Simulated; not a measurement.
**Single-point calculation of ZnCu**

System: ZnCu (Pm-3m, 2 atoms in the cell).
Method: DFT r2SCAN, scalar-relativistic, plane waves, PAW, no spin polarisation.

The structure derives from an entry of the Crystallography Open Database.

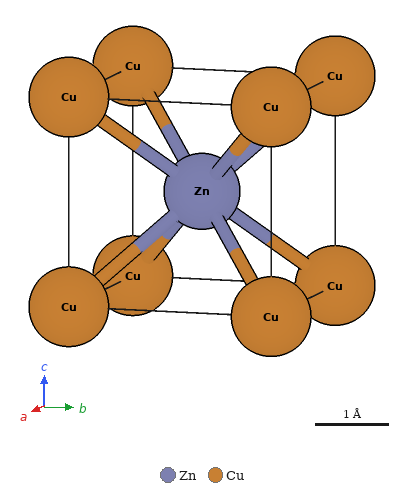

**Figure 1.** The structure as given in the input (ball-and-stick view of the cell of the calculation, seen slightly off an axis). An atom can appear more than once, as a periodic image. Near neighbours in the periodic cell (some may lie outside the picture): Zn has 8 Cu at 2.55 Å; Cu has 8 Zn at 2.55 Å.

### Key numbers

- outcome: converged
- space group (tolerance 0.01 Å): Pm-3m (221)
- electrons treated: 31
- free energy: −9957.1142 eV
- Fermi energy: 14.227 eV
- gap on the k-point mesh: none (metallic)
- pressure: −3.21 GPa
- largest force (length of the vector): under 0.001 eV/Å
- hardware: 4 threads of AMD EPYC (Zen 3), 64 GiB of memory available, shared host
- wall time: 3.6 s (CPU time 8.4 s)
- peak memory: 0.48 GiB

### Input
```yaml
crystal:
  lattice:
    - [2.9450015902, 0.0, 0.0]
    - [0.0, 2.9450015902, 0.0]
    - [0.0, 0.0, 2.9450015902]
  atoms:
    - { symbol: Zn, position: [0.5, 0.5, 0.5] }
    - { symbol: Cu, position: [0.0, 0.0, 0.0] }
basis:
  ecutwfc: 500
  ecutrho_ratio: 4
kpoints:
  mp_grid: { grid: [12, 12, 12] }
hamiltonian:
  xc: r2scan
scf:
  occupations: { method: gaussian, width: 0.05 }
output:
  forces: true
  stress: true
  eigenvalues: true
```

Run as:
```bash
dft run input.yaml --threads 4 --pin off --max-ram 9216MiB --backend cpu --events-out ev --progress --plain --runs-dir out
```

### Log
```
Engine: dft, x86_64-unknown-linux-gnu
Pseudopotentials: kind: paw
Pseudopotential: Zn, paw, valence charge 12, recommended cutoff 500 eV (meta_gga), Zn.paw
Pseudopotential: Cu, paw, valence charge 19, recommended cutoff 500 eV (meta_gga), Cu.paw
Functional definition: r2SCAN
  parameter k0 = 0.174
  parameter k1 = 0.065
  parameter a1 = 4.9479
  exchange = r2scan_x(k0 = k0, k1 = k1, a1 = a1)
  correlation = r2scan_c
Crystal: 2 atoms, lattice volume = 25.542 Å³
Basis set: ecut = 500 eV, 619 PW (Γ), exchange–correlation on 96×96×96 points (64 copies of the dense FFT grid, shifted against one another)
Bands: 20, of which v1, the nominal top of the filled ones, is band 16 counted from 1 (15 counted from 0)
Symmetry: 48 space group operations
Space group: Pm-3m (ITA 221), of the structure as read, at distance tolerance 2.9e-5 Å
k-points: 84 of 1728
Non-local potential: Zn, projectors of the file, l = 0: 2, l = 1: 2, l = 2: 3, l = 3: 1
Non-local potential: Cu, projectors of the file, l = 0: 3, l = 1: 2, l = 2: 3, l = 3: 1
PAW form: soft (Blöchl's): semilocal exchange-correlation on the pseudo side does not see the compensation charge
PAW frozen core: Zn, regenerated for the run's functional (the file was generated under x = pbe(κ = 0.804, μ = 0.2195149727645171), c = pbe(β = 0.06672455060314922))
PAW frozen core: Cu, regenerated for the run's functional (the file was generated under x = pbe(κ = 0.804, μ = 0.2195149727645171), c = pbe(β = 0.06672455060314922))
PAW one-centre angular grid: Zn, 590 points (default); XC on 261 of its mesh's 2673 points in the sphere
PAW one-centre angular grid: Cu, 590 points (default); XC on 160 Gauss nodes
Initial density: superposition of atomic densities (neutral atoms: chi_scale 0, normalization atom), corrected by the library's trained network
Initial wavefunctions: pseudopotential atomic-orbital guess
Functional: x = r2scan, c = r2scan; τ floored in thin density (d = 2e-4 eV/Å³)
SCF iter   1: F=—  HF=-9957.145240 eV  |F-HF|=—  |Δ(HF+E_count)|=         —  Δρ=3.34e-2  dr2=1.59e-1  dr2_τ=2.07e-3  ethr=1.77e-3  ⟨swp⟩=5.5  Hψ=7347  notcnv=0
preconditioner: auto → none  [insulator: Δε(μ)=0.120 eV  Ē_g=13.569 eV  σ=0.050 eV  W_gap=0.58  n_scr=6 (ndim 8)  ℏωp=35.2 eV  f_vac=0.000  D(μ)=0.62/eV (n_scr^D=0)  ε∞_Penn≈7.7]
SCF iter   2: F=—  HF=-9957.171490 eV  |F-HF|=—  |Δ(HF+E_count)|=   2.63e-2  Δρ=3.93e-2  dr2=2.46e-1  dr2_τ=1.46e-3  ethr=5.13e-4  ⟨swp⟩=3.2  Hψ=4122  notcnv=0  defer=45
SCF iter   3: F=—  HF=-9957.114493 eV  |F-HF|=—  |Δ(HF+E_count)|=   5.70e-2  Δρ=1.55e-3  dr2=4.38e-4  dr2_τ=3.24e-5  ethr=5.13e-4  ⟨swp⟩=2.4  Hψ=2567  notcnv=0  defer=45
SCF iter   4: F=—  HF=-9957.114143 eV  |F-HF|=—  |Δ(HF+E_count)|=   3.50e-4  Δρ=2.30e-3  dr2=6.49e-4  dr2_τ=6.92e-6  ethr=1.41e-6  ⟨swp⟩=2.0  Hψ=3632  notcnv=0  defer=45
SCF iter   5: F=—  HF=-9957.114200 eV  |F-HF|=—  |Δ(HF+E_count)|=   5.72e-5  Δρ=4.45e-4  dr2=2.21e-5  dr2_τ=3.22e-7  ethr=1.41e-6  ⟨swp⟩=2.0  Hψ=1954  notcnv=0  defer=45
SCF iter   6: F=—  HF=-9957.114208 eV  |F-HF|=—  |Δ(HF+E_count)|=   8.48e-6  Δρ=9.76e-5  dr2=9.80e-7  dr2_τ=4.93e-8  ethr=7.13e-8  ⟨swp⟩=2.2  Hψ=2510  notcnv=0  defer=45
SCF iter   7: F=-9957.114209 eV  HF=-9957.114209 eV  |F-HF|=2.53e-8  |Δ(HF+E_count)|=   6.70e-7  Δρ=1.71e-5  dr2=3.31e-8  dr2_τ=7.72e-10  ethr=3.23e-10  ⟨swp⟩=7.6  Hψ=8524  notcnv=0
SCF 1 converged in 7 iterations: F = -9957.114209 eV  dr2 = 3.31e-8
  greatest PAW one-centre occupation: 1.000 electrons in one spin orbital (limit 2), on the Cu atom at site 1 (counted from 0), in its partial waves of l = 0
```

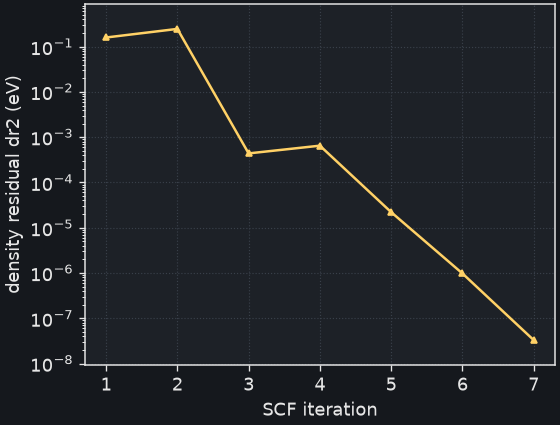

**Figure 2.** Convergence of the self-consistent field: density residual dr2 against the SCF iteration. The residual falls almost steadily, with no more than small rises.

```
SCF converged after 7 iterations
Free energy (F): -9957.114209 eV
Harris-Foulkes:  -9957.114209 eV  (|F-HF|=2.53e-8)
Internal energy: -9957.113545 eV  (E = F + TS)
E sigma→0 (E₀):  -9957.113877 eV
Entropy (-TS):   -0.000664 eV (-0.332 meV/atom)
Fermi energy:    14.227297 eV
--- Per-component energies (eV) ---
  E_band       = -349.912008
  E_kinetic    = 430.517823
  E_local      = -5807.024223  (includes V_loc(G=0)·N_el)
  E_nonlocal   = 1010.349353
  E_hartree    = 2540.535174
  E_xc         = -208.505202
  E_vxc        = -179.682944  (∫ρ·V_xc dr)
  E_paw        = -3525.557523  (= ΣΔE_a)
  E_vpaw       = -897.333092  (= ΣTr[D̂ρ^β])
  E_aug_tail   = 0.000115  (compensation charges beyond the density's cutoff)
  E_vtau       = 12.202325  (kinetic-family band-sum trace: ∫τ·v_τ [+ j·A + Jᵃ·Aᵃ] dr)
  E_ewald      = -4396.945336
  E_core_change = -0.483727  (= ΣΔE_core)
  E_smearing   = -0.000664  (= −TS)
  E_closure    = -0.000000  (closes the sum)
  Σ components = -9957.114209   (vs F -9957.114209, Δ=0.00e0)
--- Forces (eV/Å), atoms counted from 1 ---
  atom   1  Zn     0.00000000    -0.00000000    -0.00000000
  atom   2  Cu    -0.00000000     0.00000000    -0.00000000
  max |Σ_I F_I| component: 2.79e-29 eV/Å
--- Stress (GPa, compression-positive) ---
       -3.205198       0.000000      -0.000000
        0.000000      -3.205198       0.000000
        0.000000       0.000000      -3.205198
  P = ⅓ Tr σ = -3.2052 GPa (-32.052 kbar)
--- Band table (eV; the first three rows and the last of 84) ---
  k-point 0: bands = ["-102.5373", "-58.3565", "-58.3565", "-58.3565", "3.5362", "6.1901", "6.1901", "6.9232", "6.9232", "6.9232", "10.6219", "10.6219", "11.5226", "11.5226", "11.5226", "20.8985", "20.8985", "20.8985", "25.8338", "25.8338"]
  k-point 1: bands = ["-102.5373", "-58.3572", "-58.3565", "-58.3565", "3.6676", "6.2052", "6.2176", "6.9116", "6.9116", "6.9287", "10.6146", "10.6334", "11.4794", "11.4794", "11.5177", "19.6795", "21.0972", "21.0972", "25.9036", "26.5305"]
  k-point 2: bands = ["-102.5372", "-58.3591", "-58.3563", "-58.3563", "4.0559", "6.2472", "6.2974", "6.8802", "6.8802", "6.9438", "10.5941", "10.6542", "11.3658", "11.3658", "11.5043", "17.5063", "21.6752", "21.6752", "26.1160", "26.9806"]
  k-point 83: bands = ["-102.5357", "-58.3652", "-58.3652", "-58.3652", "6.3182", "6.3182", "6.3182", "7.2195", "7.2195", "9.8883", "9.8883", "9.8883", "11.7714", "11.7714", "18.6933", "18.7802", "18.7802", "18.7802", "18.9996", "18.9996"]
```

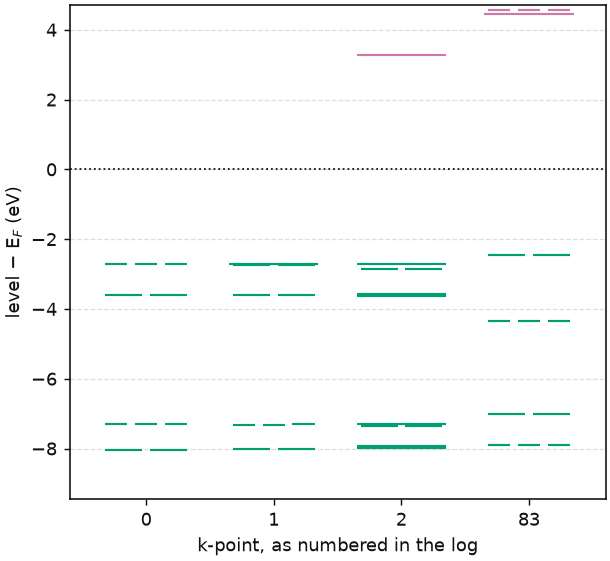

**Figure 3.** Kohn–Sham levels near the Fermi level (dotted) at the few k-points that the log prints; levels within 0.02 eV of each other stand side by side. The system is metallic on the full mesh.
